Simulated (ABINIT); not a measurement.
## WC: optical-spectrum calculation (part 1 of 2)

WC (P-6m2, 2 atoms in the cell), computed with Kohn-Sham DFT of a periodic cell, PBE, PseudoDojo NC SR PBE v0.4.1 standard, no spin polarisation (ABINIT 10.8.3).

The structure derives from an entry of the Crystallography Open Database.

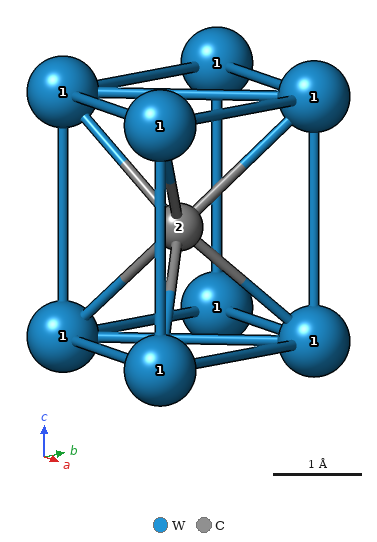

**Figure 1.** The structure as given in the input (ball-and-stick view of the cell of the calculation, seen slightly off an axis; atoms are numbered from 1 in the order of the input). An atom can appear more than once, as a periodic image.

## The input
```
# Datasets
ndtset 3

# Pseudopotentials
pp_dirpath "./"
pseudos "W.upf, C.upf"

# Structure
acell 2.9065 2.9065 2.8366 Angstrom
rprim
     1.0000000000     0.0000000000     0.0000000000
    -0.5000000000     0.8660254038     0.0000000000
     0.0000000000     0.0000000000     1.0000000000
ntypat 2
znucl 74 6
natom 2
typat 1 2
xred
            0.0            0.0            0.0
            2/3            1/3            1/2

# Plane-wave basis
ecut 31.0

# k points
ngkpt 12 12 10
nshiftk 1
shiftk 0.0 0.0 0.5
istwfk *1

# Exchange and correlation
ixc 11

# Bands and occupations
occopt 3
tsmear 0.00183747

# SCF cycle
nstep 80

# Output
iomode 3
prteig 0
prtebands 0

# Dataset 1: ground state
nband1 13
tolvrs1 1.0e-12
prtden1 1
prtwf1 0
kptopt1 1

# Dataset 2: empty bands at fixed density
iscf2 -3
getden2 1
nband2 25
nbdbuf2 4
tolwfr2 1.0e-12
nstep2 120
prtden2 0
kptopt2 1

# Dataset 3: wave functions and velocity matrix elements in the full zone
optdriver3 8
wfk_task3 "wfk_optics_fullbz"
getwfk3 2
nband3 21
kptopt3 1
prtevk3 1
inclvkb3 2
```

## File optic.abi
```
&FILES
 ddkfile_1 = 'runo_DS3_1_EVK.nc',
 ddkfile_2 = 'runo_DS3_2_EVK.nc',
 ddkfile_3 = 'runo_DS3_3_EVK.nc',
 wfkfile = 'runo_DS3_WFK.nc'
/
&PARAMETERS
 broadening = 0.005512,
 domega = 0.002,
 maxomega = 0.8,
 scissor = 0.000000,
 tolerance = 0.002
/
&COMPUTATIONS
 num_lin_comp = 2,
 lin_comp = 11,33,
 num_nonlin_comp = 0
/
```

Run on 1 thread of Arm Neoverse V2, 24 GiB of memory available, shared host.

Launch command:
```bash
abinit run.abi > log 2>&1
optic optic.abi > optic.log 2>&1
```

## What the program printed
```
.Version 10.8.3 of ABINIT
 DATASET    1 : space group P-6 m 2 (#187); Bravais hP (primitive hexag.)
================================================================================
 Values of the parameters that define the memory need for DATASET  1.
     intxc =       0    ionmov =       0      iscf =       7    lmnmax =       8
     lnmax =       8     mgfft =      30  mpssoang =       4    mqgrid =    3001
     natom =       2  nloc_mem =       1    nspden =       1   nspinor =       1
    nsppol =       1      nsym =      12    n1xccc =    2501    ntypat =       2
    occopt =       3   xclevel =       2
       mpw =        1166          nfft =       27000          nkpt =          95
================================================================================
================================================================================

 DATASET    2 : space group P-6 m 2 (#187); Bravais hP (primitive hexag.)
================================================================================
 Values of the parameters that define the memory need for DATASET  2.
     intxc =       0    ionmov =       0      iscf =      -3    lmnmax =       8
     lnmax =       8     mgfft =      30  mpssoang =       4    mqgrid =    3001
     natom =       2  nloc_mem =       1    nspden =       1   nspinor =       1
    nsppol =       1      nsym =      12    n1xccc =    2501    ntypat =       2
    occopt =       3   xclevel =       2
       mpw =        1166          nfft =       27000          nkpt =          95
================================================================================
================================================================================

 DATASET    3 : space group P-6 m 2 (#187); Bravais hP (primitive hexag.)
================================================================================
 Values of the parameters that define the memory need for DATASET  3.
     intxc =       0    ionmov =       0      iscf =       7    lmnmax =       8
     lnmax =       8     mgfft =      30  mpssoang =       4    mqgrid =    3001
     natom =       2  nloc_mem =       1    nspden =       1   nspinor =       1
    nsppol =       1      nsym =      12    n1xccc =    2501    ntypat =       2
    occopt =       3   xclevel =       2
       mpw =        1166          nfft =       27000          nkpt =          95
================================================================================
================================================================================

--------------------------------------------------------------------------------
------------- Echo of variables that govern the present computation ------------
--------------------------------------------------------------------------------
 -outvars: echo values of preprocessed input variables --------
            acell      5.4924889850E+00  5.4924889850E+00  5.3603971288E+00 Bohr
              amu      1.83850000E+02  1.20110000E+01
             ecut      3.10000000E+01 Hartree
           getden1          0
           getden2          1
           getden3          0
           getwfk1          0
           getwfk2          0
           getwfk3          2
             iscf1          7
             iscf2         -3
             iscf3          7
              ixc          11
           jdtset        1    2    3
                       outvar_i_n : Printing only first  50 k-points.
         kptrlatt       12    0    0      0   12    0      0    0   10
          kptrlen      5.36039713E+01
            natom           2
            nband1         13
            nband2         25
            nband3         21
           nbdbuf1          0
           nbdbuf2          4
           nbdbuf3          0
           ndtset           3
            ngfft          30      30      30
             nkpt          95
            nstep1         80
            nstep2        120
            nstep3         80
             nsym          12
           ntypat           2
                       prtocc : prtvol=0, do not print more k-points.
                       prtocc : prtvol=0, do not print more k-points.
                       prtocc : prtvol=0, do not print more k-points.
           occopt           3
        optdriver1          0
        optdriver2          0
        optdriver3          8
           prtden1          1
           prtden2          0
           prtden3          1
        prtebands           0
           prteig           0
           prtevk1          0
           prtevk2          0
           prtevk3          1
            prtwf1          0
            prtwf2          1
            prtwf3          1
            rprim      1.0000000000E+00  0.0000000000E+00  0.0000000000E+00
                      -5.0000000000E-01  8.6602540380E-01  0.0000000000E+00
                       0.0000000000E+00  0.0000000000E+00  1.0000000000E+00
           shiftk      0.00000000E+00  0.00000000E+00  5.00000000E-01
          spgroup         187
           tolvrs1     1.00000000E-12
           tolvrs2     0.00000000E+00
           tolvrs3     0.00000000E+00
           tolwfr1     0.00000000E+00
           tolwfr2     1.00000000E-12
           tolwfr3     0.00000000E+00
           tsmear      1.83747000E-03 Hartree
            typat      1  2
         wfk_task1          0
         wfk_task2          0
         wfk_task3          7
                       outvars : Printing only first  50 k-points.
           xangst      0.0000000000E+00  0.0000000000E+00  0.0000000000E+00
                       1.4532500000E+00  8.3903427871E-01  1.4183000000E+00
            xcart      0.0000000000E+00  0.0000000000E+00  0.0000000000E+00
                       2.7462444925E+00  1.5855449970E+00  2.6801985644E+00
             xred      0.0000000000E+00  0.0000000000E+00  0.0000000000E+00
                       6.6666666667E-01  3.3333333333E-01  5.0000000000E-01
            znucl       74.00000    6.00000

================================================================================

 chkinp: Checking input parameters for consistency, jdtset=   1.

 chkinp: Checking input parameters for consistency, jdtset=   2.

 chkinp: Checking input parameters for consistency, jdtset=   3.

================================================================================
== DATASET  1 ==================================================================

--- !DatasetInfo
iteration_state: {dtset: 1, }
dimensions: {natom: 2, nkpt: 95, mband: 13, nsppol: 1, nspinor: 1, nspden: 1, mpw: 1166, }
cutoff_energies: {ecut:  31.0, pawecutdg:  -1.0, }
electrons: {nelect:   1.80000000E+01, charge:   0.00000000E+00, occopt:   3.00000000E+00, tsmear:   1.83747000E-03, }
meta: {optdriver: 0, ionmov: 0, optcell: 0, iscf: 7, paral_kgb: 0, }
...

 Exchange-correlation functional for the present dataset will be:
  GGA: Perdew-Burke-Ernzerhof functional - ixc=11
  J.P.Perdew, K.Burke, M.Ernzerhof, PRL 77, 3865 (1996)

 Real(R)+Recip(G) space primitive vectors, cartesian coordinates (Bohr,Bohr^-1):
 R(1)=  5.4924890  0.0000000  0.0000000  G(1)=  0.1820668  0.1051163  0.0000000
 R(2)= -2.7462445  4.7566350  0.0000000  G(2)=  0.0000000  0.2102327  0.0000000
 R(3)=  0.0000000  0.0000000  5.3603971  G(3)=  0.0000000  0.0000000  0.1865533
 Unit cell volume ucvol=  1.4004448E+02 bohr^3
 Angles (23,13,12)=  9.00000000E+01  9.00000000E+01  1.20000000E+02 degrees

 getcut: wavevector=  0.0000  0.0000  0.0000  ngfft=  30  30  30
         ecut(hartree)=     31.000   => boxcut(ratio)=   2.18086

--- Pseudopotential description ------------------------------------------------
- pspini: atom type   1  psp file is ./W.upf
  74.00000  14.00000  171031                  znucl, zion, pspdat
12 -101130 3 -1 1396                          pspcod,pspxc,lmax,lloc,mmax
     nproj     2     2     2     2

- pspini: atom type   2  psp file is ./C.upf
   6.00000   4.00000  171031                  znucl, zion, pspdat
12 -101130 1 -1 1248                          pspcod,pspxc,lmax,lloc,mmax
     nproj     2     2     0     0

   2.88375514E+02                                ecore*ucvol(ha*bohr**3)
--------------------------------------------------------------------------------

================================================================================

--- !BeginCycle
iteration_state: {dtset: 1, }
solver: {iscf: 7, nstep: 80, nline: 4, wfoptalg: 0, }
tolerances: {tolvrs: 1.00E-12, }
...

     iter   Etot(hartree)      deltaE(h)  residm     vres2
 ETOT  1  -81.728352495582    -8.173E+01 2.849E-01 4.834E+02
 ETOT  2  -81.652888130377     7.546E-02 2.537E-01 8.205E+02
 ETOT  3  -81.885584975343    -2.327E-01 1.417E-02 6.548E-01
 ETOT  4  -81.885873720699    -2.887E-04 7.584E-03 6.093E-02
 ETOT  5  -81.885880876564    -7.156E-06 3.144E-03 1.870E-02
 ETOT  6  -81.885885693751    -4.817E-06 5.543E-03 1.597E-03
 ETOT  7  -81.885886162327    -4.686E-07 8.358E-04 5.524E-06
 ETOT  8  -81.885886163915    -1.589E-09 1.186E-03 2.588E-07
 ETOT  9  -81.885886163980    -6.496E-11 4.604E-04 1.570E-08
 ETOT 10  -81.885886163985    -4.761E-12 6.160E-04 1.743E-11
 ETOT 11  -81.885886163985    -3.553E-13 2.197E-04 1.462E-12
 ETOT 12  -81.885886163985     8.811E-13 2.884E-04 1.356E-15

 At SCF step   12       vres2   =  1.36E-15 < tolvrs=  1.00E-12 =>converged.

 Cartesian components of stress tensor (hartree/bohr^3)
  sigma(1 1)= -1.51211418E-04  sigma(3 2)=  0.00000000E+00
  sigma(2 2)= -1.51211419E-04  sigma(3 1)=  0.00000000E+00
  sigma(3 3)= -1.37581926E-04  sigma(2 1)=  0.00000000E+00
```
